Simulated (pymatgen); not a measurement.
# Ti₃Ga: X-ray and neutron lines compared

Ti₃Ga in the tetragonal space group I4/mmm; a = 3.904 Å and c = 8.527 Å (computed by DFT). Both patterns were computed from this one structure by kinematic theory, for Mo Kα radiation (0.7107 Å) and neutrons of 1.594 Å (nuclear scattering alone). The axis d doesn’t depend on the wavelength, so lines of the same planes stand at the same place.

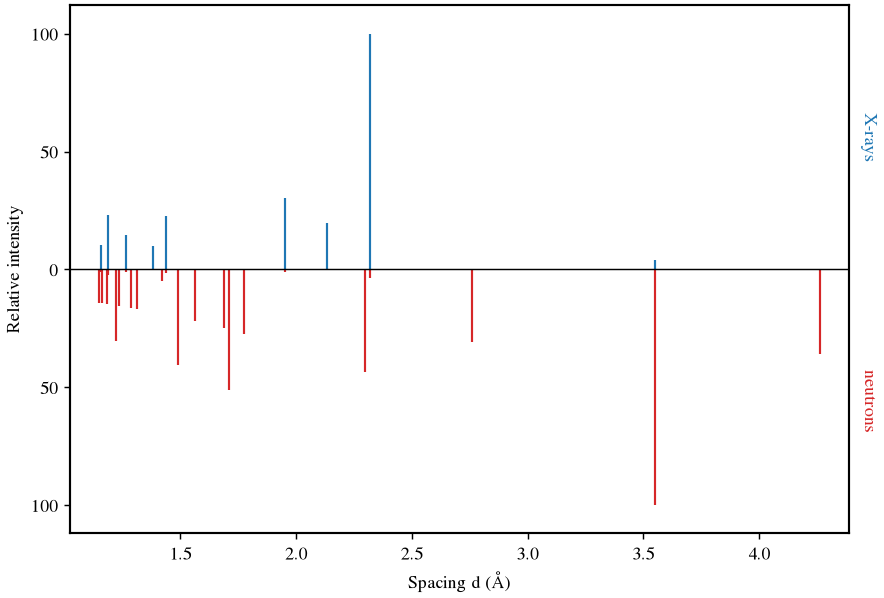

In the range that both cover, (112) (d = 2.317 Å) is the strongest line with X-rays and (101) (d = 3.550 Å) with neutrons. (101) goes from 4 % with X-rays to 100 % with neutrons. (112) goes from 100 % with X-rays to 4 % with neutrons. X-rays scatter from electrons, so Ga with 31 of them outweighs Ti with 22, and the atoms' scattering falls off towards small d. Neutrons scatter from nuclei, without such a fall-off, and with scattering lengths that have nothing to do with the number of electrons: 7.3 fm for Ga and −3.4 fm for Ti. The negative sign of Ti means a phase opposite to that of the other nuclei. Both patterns are scaled to their strongest line in the range shown; lines under about 2 % are missing. The run says nothing on whether this crystal structure is the stable one.

Wall times of the underlying runs (pymatgen, Ti3Ga), all on 1 thread of Arm Neoverse V2, shared host:

| run | wall time |
| --- | --- |
| X-ray powder pattern | 1.3 s |
| neutron powder pattern | 1.3 s |
